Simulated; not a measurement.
# Run report: SiO2, single-point calculation

The run: single-point calculation of SiO2 (9 atoms in the cell). Method and program: DFT LDA, scalar-relativistic, plane waves, PAW, no spin polarisation.

The structure derives from an entry of the Crystallography Open Database.

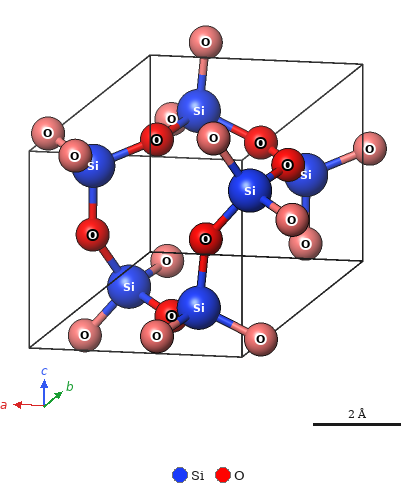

Fig. 1: The structure as given in the input (ball-and-stick view of the cell of the calculation, seen at an oblique angle; neighbours outside the cell are drawn fainter). Near neighbours in the crystal (not all of them lie inside the picture): Si has 4 O at 1.61 Å; O has 2 Si at 1.61 Å.

## Input file
```yaml
crystal:
  lattice:
    - [4.9158, 0.0, 0.0]
    - [-2.4579, 4.2572076799, 0.0]
    - [0.0, 0.0, 5.4091]
  atoms:
    - { symbol: Si, position: [0.5303, 0.0, 0.3333333333] }
    - { symbol: Si, position: [0.0, 0.5303, 0.6666666667] }
    - { symbol: Si, position: [0.4697, 0.4697, 0.0] }
    - { symbol: O, position: [0.1462, 0.4142, 0.881] }
    - { symbol: O, position: [0.5858, 0.732, 0.2143333333] }
    - { symbol: O, position: [0.268, 0.8538, 0.5476666667] }
    - { symbol: O, position: [0.4142, 0.1462, 0.119] }
    - { symbol: O, position: [0.732, 0.5858, 0.7856666667] }
    - { symbol: O, position: [0.8538, 0.268, 0.4523333333] }
basis:
  ecutwfc: 420
kpoints:
  mp_grid: { grid: [6, 6, 4] }
hamiltonian:
  xc: lda
scf:
  occupations: { method: gaussian, width: 0.1 }
output:
  forces: true
  stress: true
  eigenvalues: true
```

Hardware: 2 threads of AMD EPYC (Zen 5), 32 GiB of memory available, shared host.

Launch command:
```bash
dft run input.yaml --threads 2 --pin off --max-ram 5120MiB --backend cpu --events-out ev --progress --plain --runs-dir out
```

## Output
```
Engine: dft, x86_64-unknown-linux-gnu
Pseudopotentials: kind: paw
Pseudopotential: Si, paw, valence charge 4, recommended cutoff 420 eV (normal), Si.paw
Pseudopotential: O, paw, valence charge 6, recommended cutoff 420 eV (normal), O.paw
Functional definition: SPW92
  exchange = slater_x
  correlation = pw_c
Crystal: 9 atoms, lattice volume = 113.199 Å³
Basis set: ecut = 420 eV, 2209 PW (Γ)
Bands: 33, of which v1, the nominal top of the filled ones, is band 24 counted from 1 (23 counted from 0)
Symmetry: 6 space group operations
Space group: P3121 (ITA 152), of the structure as read, at distance tolerance 4.8e-5 Å
k-points: 24 of 144 (time reversal used)
Non-local potential: Si, projectors of the file, l = 0: 2, l = 1: 2, l = 2: 2
Non-local potential: O, projectors of the file, l = 0: 2, l = 1: 2, l = 2: 1
PAW form: soft (Blöchl's): semilocal exchange-correlation on the pseudo side does not see the compensation charge
PAW frozen core: Si, regenerated for the run's functional, and the local potential with it (the file was generated under x = pbe(κ = 0.804, μ = 0.2195149727645171), c = pbe(β = 0.06672455060314922))
PAW frozen core: O, regenerated for the run's functional, and the local potential with it (the file was generated under x = pbe(κ = 0.804, μ = 0.2195149727645171), c = pbe(β = 0.06672455060314922))
PAW one-centre angular grid: Si, 110 points (default); XC on 64 Gauss nodes
PAW one-centre angular grid: O, 110 points (default); XC on 64 Gauss nodes
Initial density: superposition of atomic densities (neutral atoms: chi_scale 0, normalization atom), corrected by the library's trained network
Initial wavefunctions: pseudopotential atomic-orbital guess
Functional: x = slater, c = lda
SCF iter   1: F=—  HF=-5168.209240 eV  |F-HF|=—  |Δ(HF+E_count)|=         —  Δρ=1.40e-2  dr2=2.00e-1  ethr=1.77e-3  ⟨swp⟩=6.7  Hψ=4429  notcnv=0  defer=6
preconditioner: auto → Resta (q_TF=auto, 2.365 Å⁻¹)  ε∞=3.1  [insulator: Δε(μ)=5.589 eV  Ē_g=16.584 eV  σ=0.100 eV  W_gap=1.00  n_scr=22 (ndim 8)  ℏωp=24.2 eV  f_vac=0.113  D(μ)=0.00/eV (n_scr^D=0)  ε∞_Penn≈3.1]
SCF iter   2: F=—  HF=-5168.152827 eV  |F-HF|=—  |Δ(HF+E_count)|=   5.64e-2  Δρ=3.71e-3  dr2=5.65e-3  ethr=4.16e-4  ⟨swp⟩=2.0  Hψ=1528  notcnv=0  defer=66
SCF iter   3: F=—  HF=-5168.151391 eV  |F-HF|=—  |Δ(HF+E_count)|=   1.44e-3  Δρ=1.72e-3  dr2=2.07e-3  ethr=1.18e-5  ⟨swp⟩=2.8  Hψ=1158  notcnv=0  defer=42
automatic band count: iteration 3 solves 32 bands in place of 33: the levels show a gap, and the empty bands left out lie too high to hold charge; the band table lists the bands solved (type scf.n_extra_bands for more)
SCF iter   4: F=—  HF=-5168.150828 eV  |F-HF|=—  |Δ(HF+E_count)|=   5.63e-4  Δρ=1.50e-4  dr2=3.33e-5  ethr=4.32e-6  ⟨swp⟩=2.0  Hψ=1158  notcnv=0  defer=42
SCF iter   5: F=—  HF=-5168.150842 eV  |F-HF|=—  |Δ(HF+E_count)|=   1.46e-5  Δρ=2.52e-5  dr2=6.48e-7  ethr=6.94e-8  ⟨swp⟩=2.1  Hψ=1304  notcnv=0  defer=42
SCF iter   6: F=-5168.150843 eV  HF=-5168.150843 eV  |F-HF|=2.57e-8  |Δ(HF+E_count)|=   3.78e-7  Δρ=4.68e-6  dr2=2.23e-8  ethr=2.08e-10  ⟨swp⟩=9.6  Hψ=3544  notcnv=0
SCF 1 converged in 6 iterations: F = -5168.150843 eV  dr2 = 2.23e-8
  greatest PAW one-centre occupation: 0.857 electrons in one spin orbital (limit 2), on the O atom at site 8 (counted from 0), in its partial waves of l = 0
SCF converged after 6 iterations
Free energy (F): -5168.150843 eV
Harris-Foulkes:  -5168.150843 eV  (|F-HF|=2.57e-8)
Internal energy: -5168.150843 eV  (E = F + TS)
E sigma→0 (E₀):  -5168.150843 eV
Fermi energy:    5.068648 eV
--- Per-component energies (eV) ---
  E_band       = -219.878229
  E_kinetic    = 1202.098834
  E_local      = -2959.182862  (includes V_loc(G=0)·N_el)
  E_nonlocal   = 376.737981
  E_hartree    = 1052.127035
  E_xc         = -602.558459
  E_vxc        = -705.166223  (∫ρ·V_xc dr)
  E_paw        = -2349.248934  (= ΣΔE_a)
  E_vpaw       = -238.635527  (= ΣTr[D̂ρ^β])
  E_aug_tail   = 0.015944  (compensation charges beyond the density's cutoff)
  E_ewald      = -1888.974903
  E_core_change = 0.834521  (= ΣΔE_core)
  E_smearing   = -0.000000  (= −TS)
  E_closure    = -0.000000  (closes the sum)
  Σ components = -5168.150843   (vs F -5168.150843, Δ=0.00e0)
--- Forces (eV/Å), atoms counted from 1 ---
  atom   1  Si    -0.00595441    -0.00000000     0.00000000
  atom   2  Si     0.00297720    -0.00515667    -0.00000000
  atom   3  Si     0.00297720     0.00515667     0.00000000
  atom   4  O     -0.01130745    -0.04495323     0.01726648
  atom   5  O      0.04458436     0.01268408     0.01726648
  atom   6  O     -0.03327692     0.03226915     0.01726648
  atom   7  O     -0.03327692    -0.03226915    -0.01726648
  atom   8  O     -0.01130745     0.04495323    -0.01726648
  atom   9  O      0.04458436    -0.01268408    -0.01726648
  max |Σ_I F_I| component: 6.94e-18 eV/Å
--- Stress (GPa, compression-positive) ---
       -0.426225       0.000000       0.000000
        0.000000      -0.426225       0.000000
        0.000000       0.000000      -0.483603
  P = ⅓ Tr σ = -0.4454 GPa (-4.454 kbar)
--- Band table (eV; the first three rows and the last of 24) ---
  k-point 0: bands = ["-17.0055", "-15.4241", "-15.4241", "-14.7536", "-14.7131", "-14.7131", "-6.0824", "-6.0824", "-3.2741", "-3.2399", "-3.0787", "-3.0787", "-0.8058", "-0.8058", "-0.5470", "-0.2945", "0.6806", "0.6806", "0.7115", "1.1786", "1.1786", "1.5004", "1.8685", "1.8685", "7.9425", "11.2105", "11.2105", "11.6842", "11.6842", "12.8882", "13.6196", "14.1180"]
  k-point 1: bands = ["-16.8802", "-16.0031", "-14.9480", "-14.7509", "-14.7309", "-14.6951", "-6.8880", "-5.0444", "-3.5017", "-3.3675", "-3.3135", "-2.6959", "-0.8768", "-0.5622", "-0.4604", "-0.0992", "0.3947", "0.5636", "0.6575", "0.6882", "1.1005", "1.6552", "1.9661", "2.0978", "8.5411", "11.0665", "11.1197", "11.1710", "12.1376", "12.7247", "13.1597", "14.1130"]
  k-point 2: bands = ["-16.5250", "-16.5250", "-14.7583", "-14.7434", "-14.7434", "-14.6872", "-7.1950", "-4.0956", "-4.0956", "-3.4468", "-3.4468", "-2.4893", "-0.5644", "-0.5644", "-0.4862", "0.1446", "0.1446", "0.3424", "0.3424", "0.6332", "0.9653", "1.9803", "1.9803", "2.1041", "9.8854", "9.8854", "10.8930", "11.6746", "11.6746", "12.5468", "13.5509", "13.5509"]
  k-point 23: bands = ["-16.3973", "-15.7483", "-15.7483", "-14.8462", "-14.7719", "-14.7719", "-5.5274", "-5.5274", "-4.3787", "-2.9785", "-2.9785", "-2.8303", "-1.1450", "-0.6768", "-0.6768", "0.2182", "0.2182", "0.2267", "1.2220", "1.2425", "1.2425", "1.4178", "1.5954", "1.5954", "11.0662", "11.6831", "11.6831", "12.0188", "12.0188", "12.1221", "12.8725", "12.8725"]
```

## Summary

| quantity | value |
| --- | --- |
| outcome | converged |
| space group (tolerance 0.01 Å) | P3₁21 (152) |
| electrons treated | 48 |
| free energy | −5168.1508 eV |
| Fermi energy | 5.069 eV |
| gap on the k-point mesh | 5.75 eV |
| pressure | −0.45 GPa |
| largest force (length of the vector) | 0.049 eV/Å |
| wall time | 1.8 s (CPU time 2.8 s) |
| peak memory | 0.4 GiB |
